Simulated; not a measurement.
**Preparing HfO2 (P2_1/c) as a host crystal**

Aim: the runs on the perfect crystal HfO2 (P2_1/c) that a defect calculation needs first.

Main program and level: unnamed code; plane-wave PAW DFT, r2SCAN; single point of the host's primitive cell on a dense mesh; PAW set soft_1, in the first sound run; inputs show where later runs differ.

## (1) Starting point

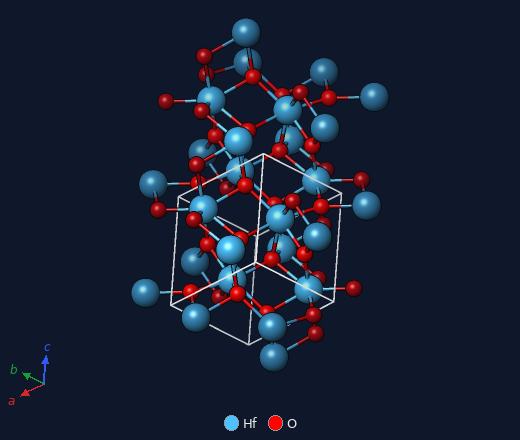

The cell as given, from a free direction (hafnium blue, oxygen red). 1×1×2 cells are drawn. Some periodic images of atoms are drawn too.

## (2) Primitive cell on a dense mesh

A dense mesh gives the host's converged energy, against which the supercell's sampling is tested.

Contents of dense/input.yaml:

```yaml
crystal:
  lattice:
    - [5.1147260979, 0.0, 0.004390191]
    - [0.0, 5.1813144564, 0.0]
    - [-0.8752197344, 0.0, 5.2238369214]
  atoms:
    - { symbol: Hf, position: [0.2761773568, 0.4581726843, 0.7082614516] }
    - { symbol: Hf, position: [0.7238226432, 0.9581726843, 0.7917385484] }
    - { symbol: Hf, position: [0.7238226432, 0.5418273157, 0.2917385484] }
    - { symbol: Hf, position: [0.2761773568, 0.0418273157, 0.2082614516] }
    - { symbol: O, position: [0.4479970161, 0.7423715854, 0.9784219858] }
    - { symbol: O, position: [0.5520029839, 0.2423715854, 0.5215780142] }
    - { symbol: O, position: [0.5520029839, 0.2576284146, 0.0215780142] }
    - { symbol: O, position: [0.4479970161, 0.7576284146, 0.4784219858] }
    - { symbol: O, position: [0.0699426678, 0.3334754984, 0.3442631582] }
    - { symbol: O, position: [0.9300573322, 0.8334754984, 0.1557368418] }
    - { symbol: O, position: [0.9300573322, 0.6665245016, 0.6557368418] }
    - { symbol: O, position: [0.0699426678, 0.1665245016, 0.8442631582] }
basis:
  ecutwfc: 500
  xc_grid: 2
hamiltonian:
  xc: r2scan
  pseudopotentials: { kind: paw, paw: { folder: soft_1 } }
kpoints:
  mp_grid: { grid: [6, 6, 6] }
scf:
  occupations: { method: fermi_dirac, width: 0.01 }
  max_iter: 80
```

Command:

```sh
$ dft run input.yaml --threads 10 --pin off --max-ram 37683MiB --backend cpu --events-out ev --progress --plain --runs-dir out
```

Numbers of over 12 decimals in the logs are rounded to 6 here.

What it wrote:

```text
Engine: dft, x86_64-unknown-linux-gnu
Pseudopotentials: kind: paw
Pseudopotential: Hf, paw, valence charge 26, recommended cutoff 500 eV (meta_gga), soft_1/Hf.paw
Pseudopotential: O, paw, valence charge 6, recommended cutoff 500 eV (meta_gga), soft_1/O.paw
Functional definition: r2SCAN
  parameter k0 = 0.174
  parameter k1 = 0.065
  parameter a1 = 4.9479
  exchange = r2scan_x(k0 = k0, k1 = k1, a1 = a1)
  correlation = r2scan_c
Crystal: 12 atoms, lattice volume = 138.457 Å³
Basis set: ecut = 500 eV, 3535 PW (Γ), exchange–correlation on 80×80×80 points (8 copies of the dense FFT grid, shifted against one another)
Bands: 88, of which v1, the nominal top of the filled ones, is band 76 counted from 1 (75 counted from 0)
Symmetry: 4 space group operations
Space group: P21/c (ITA 14), of the structure as read, at distance tolerance 5.2e-5 Å
k-points: 80 of 216
Non-local potential: Hf, projectors of the file, l = 0: 3, l = 1: 2, l = 2: 2, l = 3: 3
Non-local potential: O, projectors of the file, l = 0: 2, l = 1: 2, l = 2: 1
PAW form: soft (Blöchl's): semilocal exchange-correlation on the pseudo side does not see the compensation charge
PAW frozen core: Hf, regenerated for the run's functional (the file was generated under x = pbe(κ = 0.804, μ = 0.219515), c = pbe(β = 0.066725))
PAW frozen core: O, regenerated for the run's functional (the file was generated under x = pbe(κ = 0.804, μ = 0.219515), c = pbe(β = 0.066725))
PAW one-centre angular grid: Hf, 974 points (default); XC on 224 Gauss nodes
PAW one-centre angular grid: O, 302 points (default); XC on 160 Gauss nodes
Initial density: superposition of atomic densities (chi_scale 0.1, normalization cell, long waves kept (reshape's long-wave potential 0.02 eV rms))
Initial wavefunctions: pseudopotential atomic-orbital guess
Functional: x = r2scan, c = r2scan; τ floored in thin density (d = 2e-4 eV/Å³)
SCF iter   1: F=—  HF=-67509.801612 eV  |F-HF|=—  |Δ(HF+E_count)|=         —  Δρ=8.88e-2  dr2=8.45e0  dr2_τ=6.45e-1  ethr=3.10e-3  ⟨swp⟩=6.0  Hψ=21791  notcnv=0  defer=57
preconditioner: auto → Resta (q_TF=auto, 2.771 Å⁻¹)  ε∞=4.7  [insulator: Δε(μ)=3.752 eV  Ē_g=19.609 eV  σ=0.010 eV  W_gap=1.00  n_scr=52 (ndim 8)  ℏωp=37.9 eV  f_vac=0.008  D(μ)=0.00/eV (n_scr^D=0)  ε∞_Penn≈4.7]
SCF iter   2: F=—  HF=-67508.858398 eV  |F-HF|=—  |Δ(HF+E_count)|=   9.43e-1  Δρ=4.47e-2  dr2=2.39e0  dr2_τ=1.63e-1  ethr=3.10e-3  ⟨swp⟩=2.4  Hψ=14776  notcnv=0  defer=475
SCF iter   3: F=—  HF=-67508.787997 eV  |F-HF|=—  |Δ(HF+E_count)|=   7.04e-2  Δρ=2.26e-2  dr2=6.13e-1  dr2_τ=6.56e-2  ethr=1.57e-3  ⟨swp⟩=2.0  Hψ=11850  notcnv=0  defer=475
SCF iter   4: F=—  HF=-67508.613320 eV  |F-HF|=—  |Δ(HF+E_count)|=   1.75e-1  Δρ=7.38e-3  dr2=5.51e-2  dr2_τ=3.74e-3  ethr=4.03e-4  ⟨swp⟩=3.0  Hψ=13615  notcnv=0  defer=475
SCF iter   5: F=—  HF=-67508.637586 eV  |F-HF|=—  |Δ(HF+E_count)|=   2.43e-2  Δρ=3.34e-3  dr2=1.47e-2  dr2_τ=2.15e-3  ethr=3.63e-5  ⟨swp⟩=2.1  Hψ=11873  notcnv=0  defer=475
SCF iter   6: F=—  HF=-67508.634048 eV  |F-HF|=—  |Δ(HF+E_count)|=   3.54e-3  Δρ=6.44e-4  dr2=6.94e-4  dr2_τ=6.41e-5  ethr=9.64e-6  ⟨swp⟩=2.1  Hψ=11874  notcnv=0  defer=475
SCF iter   7: F=—  HF=-67508.634771 eV  |F-HF|=—  |Δ(HF+E_count)|=   7.22e-4  Δρ=4.33e-4  dr2=2.30e-4  dr2_τ=1.48e-5  ethr=4.56e-7  ⟨swp⟩=2.0  Hψ=13277  notcnv=0  defer=479
SCF iter   8: F=—  HF=-67508.634753 eV  |F-HF|=—  |Δ(HF+E_count)|=   1.76e-5  Δρ=1.60e-4  dr2=2.50e-5  dr2_τ=3.31e-6  ethr=1.51e-7  ⟨swp⟩=2.0  Hψ=12641  notcnv=0  defer=479
SCF iter   9: F=—  HF=-67508.634752 eV  |F-HF|=—  |Δ(HF+E_count)|=   1.15e-6  Δρ=6.56e-5  dr2=6.13e-6  dr2_τ=5.39e-7  ethr=1.65e-8  ⟨swp⟩=2.0  Hψ=11777  notcnv=0  defer=479
SCF iter  10: F=—  HF=-67508.634752 eV  |F-HF|=—  |Δ(HF+E_count)|=   8.85e-8  Δρ=1.07e-5  dr2=1.40e-7  dr2_τ=1.72e-8  ethr=4.03e-9  ⟨swp⟩=2.0  Hψ=11330  notcnv=0  defer=479
SCF iter  11: F=-67508.634752 eV  HF=-67508.634752 eV  |F-HF|=8.29e-10  |Δ(HF+E_count)|=   7.96e-8  Δρ=2.43e-6  dr2=7.72e-9  dr2_τ=2.55e-10  ethr=9.11e-11  ⟨swp⟩=3.0  Hψ=13980  notcnv=0
SCF 1 converged in 11 iterations: F = -67508.634752 eV  dr2 = 7.72e-9
  greatest PAW one-centre occupation: 0.999 electrons in one spin orbital (limit 2), on the Hf atom at site 3 (counted from 0), in its partial waves of l = 3
SCF converged after 11 iterations
Free energy (F): -67508.634752 eV
Harris-Foulkes:  -67508.634752 eV  (|F-HF|=8.29e-10)
Internal energy: -67508.634752 eV  (E = F + TS)
E sigma→0 (E₀):  -67508.634752 eV
Fermi energy:    14.892708 eV
--- Per-component energies (eV) ---
  E_band       = -281.800957
  E_kinetic    = 2982.557563
  E_local      = -29581.008560  (includes V_loc(G=0)·N_el)
  E_nonlocal   = 659.179623
  E_hartree    = 14063.596337
  E_xc         = -1578.985210
  E_vxc        = -1943.338304  (∫ρ·V_xc dr)
  E_paw        = -32213.063969  (= ΣΔE_a)
  E_vpaw       = -633.931710  (= ΣTr[D̂ρ^β])
  E_aug_tail   = 0.002523  (compensation charges beyond the density's cutoff)
  E_vtau       = 107.544837  (kinetic-family band-sum trace: ∫τ·v_τ [+ j·A + Jᵃ·Aᵃ] dr)
  E_ewald      = -21841.943747
  E_core_change = 1.030687  (= ΣΔE_core)
  E_smearing   = -0.000000  (= −TS)
  E_closure    = 0.000000  (closes the sum)
  Σ components = -67508.634752   (vs F -67508.634752, Δ=0.00e0)
```

Run time: 9.3 s. Hardware: 10 threads of AMD EPYC 7R13 (Zen 3), shared host; peak memory 1.7 GiB; 86 s of CPU time.

## (3) Self-consistent run

This step: plane-wave PAW DFT, r2SCAN; single point of the defect-free supercell, a test of its k-points; PAW set soft_1.

System of this step: HfO2 (P2_1/c). The cell holds 96 atoms: 32 Hf and 64 O. Cell: a = 10.229 Å, b = 10.363 Å, c = 10.593 Å, α = 90.0°, β = 99.5°, γ = 90.0°.

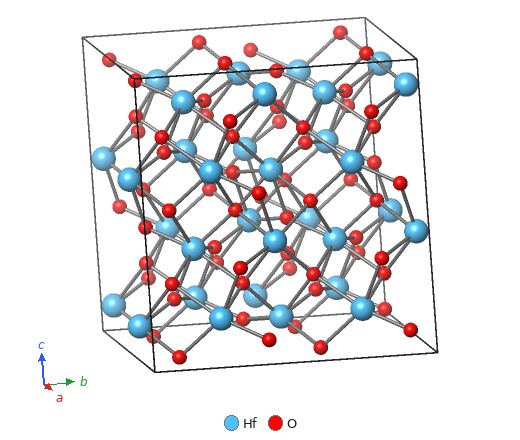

The cell of this step (hafnium blue, oxygen red).

Contents of pristine.sampling/input.yaml:

```yaml
crystal:
  lattice:
    - [10.2294521958, 0.0, 0.0087803821]
    - [0.0, 10.3626289129, 0.0]
    - [-1.7504394689, 0.0, 10.4476738428]
  atoms:
    - { symbol: Hf, position: [0.1380886784, 0.2290863422, 0.3541307258] }
    - { symbol: Hf, position: [0.3619113216, 0.4790863422, 0.3958692742] }
    - { symbol: Hf, position: [0.3619113216, 0.2709136578, 0.1458692742] }
    - { symbol: Hf, position: [0.1380886784, 0.0209136578, 0.1041307258] }
    - { symbol: O, position: [0.223998508, 0.3711857927, 0.4892109929] }
    - { symbol: O, position: [0.276001492, 0.1211857927, 0.2607890071] }
    - { symbol: O, position: [0.276001492, 0.1288142073, 0.0107890071] }
    - { symbol: O, position: [0.223998508, 0.3788142073, 0.2392109929] }
    - { symbol: O, position: [0.0349713339, 0.1667377492, 0.1721315791] }
    - { symbol: O, position: [0.4650286661, 0.4167377492, 0.0778684209] }
    - { symbol: O, position: [0.4650286661, 0.3332622508, 0.3278684209] }
    - { symbol: O, position: [0.0349713339, 0.0832622508, 0.4221315791] }
    - { symbol: Hf, position: [0.1380886784, 0.2290863422, 0.8541307258] }
    - { symbol: Hf, position: [0.3619113216, 0.4790863422, 0.8958692742] }
    - { symbol: Hf, position: [0.3619113216, 0.2709136578, 0.6458692742] }
    - { symbol: Hf, position: [0.1380886784, 0.0209136578, 0.6041307258] }
    - { symbol: O, position: [0.223998508, 0.3711857927, 0.9892109929] }
    - { symbol: O, position: [0.276001492, 0.1211857927, 0.7607890071] }
    - { symbol: O, position: [0.276001492, 0.1288142073, 0.5107890071] }
    - { symbol: O, position: [0.223998508, 0.3788142073, 0.7392109929] }
    - { symbol: O, position: [0.0349713339, 0.1667377492, 0.6721315791] }
    - { symbol: O, position: [0.4650286661, 0.4167377492, 0.5778684209] }
    - { symbol: O, position: [0.4650286661, 0.3332622508, 0.8278684209] }
    - { symbol: O, position: [0.0349713339, 0.0832622508, 0.9221315791] }
    - { symbol: Hf, position: [0.1380886784, 0.7290863422, 0.3541307258] }
    - { symbol: Hf, position: [0.3619113216, 0.9790863422, 0.3958692742] }
    - { symbol: Hf, position: [0.3619113216, 0.7709136578, 0.1458692742] }
    - { symbol: Hf, position: [0.1380886784, 0.5209136578, 0.1041307258] }
    - { symbol: O, position: [0.223998508, 0.8711857927, 0.4892109929] }
    - { symbol: O, position: [0.276001492, 0.6211857927, 0.2607890071] }
[... 60 atom lines left out ...]
    - { symbol: O, position: [0.776001492, 0.6288142073, 0.5107890071] }
    - { symbol: O, position: [0.723998508, 0.8788142073, 0.7392109929] }
    - { symbol: O, position: [0.5349713339, 0.6667377492, 0.6721315791] }
    - { symbol: O, position: [0.9650286661, 0.9167377492, 0.5778684209] }
    - { symbol: O, position: [0.9650286661, 0.8332622508, 0.8278684209] }
    - { symbol: O, position: [0.5349713339, 0.5832622508, 0.9221315791] }
basis:
  ecutwfc: 500
  xc_grid: 2
hamiltonian:
  xc: r2scan
  pseudopotentials: { kind: paw, paw: { folder: soft_1 } }
kpoints:
  mp_grid: { grid: [1, 1, 1], shift: [0.25, 0.25, 0.25] }
scf:
  occupations: { method: fermi_dirac, width: 0.01 }
  max_iter: 80
```

Command:

```sh
$ dft run input.yaml --threads 10 --pin off --max-ram 37683MiB --backend cuda --events-out ev --progress --plain --runs-dir out
```

What it wrote:

```text
[...]
device memory: the entry about to start is reckoned to put 7.8 GiB on a device that reports 78.6 GiB free
GPU FFT provider: cuFFT
GPU libraries: cuBLAS 13.8.2, cuFFT 12.4.0, cuSOLVER 12.3.4
Crystal: 96 atoms, lattice volume = 1107.655 Å³
Basis set: ecut = 500 eV, 28081 PW (Γ), exchange–correlation on 150×160×160 points (8 copies of the dense FFT grid, shifted against one another)
Bands: 704, of which v1, the nominal top of the filled ones, is band 608 counted from 1 (607 counted from 0)
Symmetry: 16 space group operations
k-points: 1
[...]
GPU buffer pool allocated for 480000 grid points (all kernels)
GPU transforms: local potential: pruned to the plane-wave sphere, on 75×75×80; band sums: pruned to the plane-wave sphere, on 75×80×80
[...]
SCF iter   1: F=—  HF=-540078.416820 eV  |F-HF|=—  |Δ(HF+E_count)|=         —  Δρ=8.88e-2  dr2=6.76e1  dr2_τ=5.16e0  ethr=3.10e-3  ⟨swp⟩=6.0  Hψ=2116  notcnv=0  defer=70
[...]
SCF iter  11: F=-540069.086995 eV  HF=-540069.086995 eV  |F-HF|=3.91e-7  |Δ(HF+E_count)|=   6.42e-7  Δρ=4.11e-6  dr2=1.43e-7  dr2_τ=2.05e-8  ethr=8.22e-11  ⟨swp⟩=3.0  Hψ=1795  notcnv=0
SCF 1 converged in 11 iterations: F = -540069.086995 eV  dr2 = 1.43e-7
[...]
SCF converged after 11 iterations
Free energy (F): -540069.086995 eV
[...]
Internal energy: -540069.086995 eV  (E = F + TS)
E sigma→0 (E₀):  -540069.086995 eV
Fermi energy:    14.934945 eV
[...]
```

Wall time 2.9 s (1 × NVIDIA H100 80GB HBM3 with 10 threads); peak memory 1.3 GiB; 3.9 s of CPU time.

Numbers from this step:

* energy over dense mesh: -9.35e-5 eV/atom

(Continued in part 2 of 3.)

[Logs are printed without paths, hosts, clocks, repeated set-up lines and the standing remarks that a program may print on its own settings, such as how far it seeks lower states.]

[Hosts, paths, dates, database ids (printed as entryN), source tags and the programs' standing remarks are cut or masked in the printed files.]

[Runs of the host that timed out are not shown.]

[For some hosts the program warned that the k-mesh of the response run may be too coarse for force constants and the static dielectric constant; such warnings are not always shown.]
